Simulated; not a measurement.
# BaZrO₃: electron bands

BaZrO₃, cubic, space group Pm3̄m (No. 221), a = 4.191 Å. The plot shows bands calculated with the PBE functional and spin–orbit coupling (a plane-wave cutoff of 420 eV and 6 × 6 × 6 k-points). Zero is the top of the valence band.

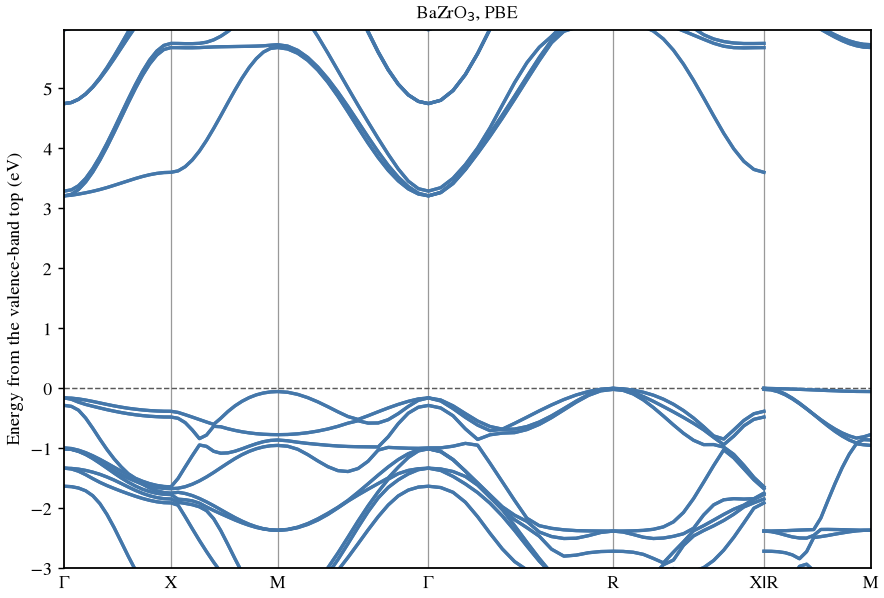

**Where on the path does the valence band peak?** At R.

**Where is the bottom of the conduction band?** At Γ.

**Is the gap on this path direct, and how large is it?** Indirect, 3.21 eV; the smallest vertical gap is 3.37 eV.

Gaps from PBE tend to fall short of measured ones, often by a third or more.

Measured cost: 1.7 min on 2 threads of Arm Neoverse V2, shared host (SCF, bands and DOS, PBE, spin-orbit, BaZrO3, 5 atoms, k-mesh 6×6×6, cutoff 420 eV, dense mesh 10×10×10).
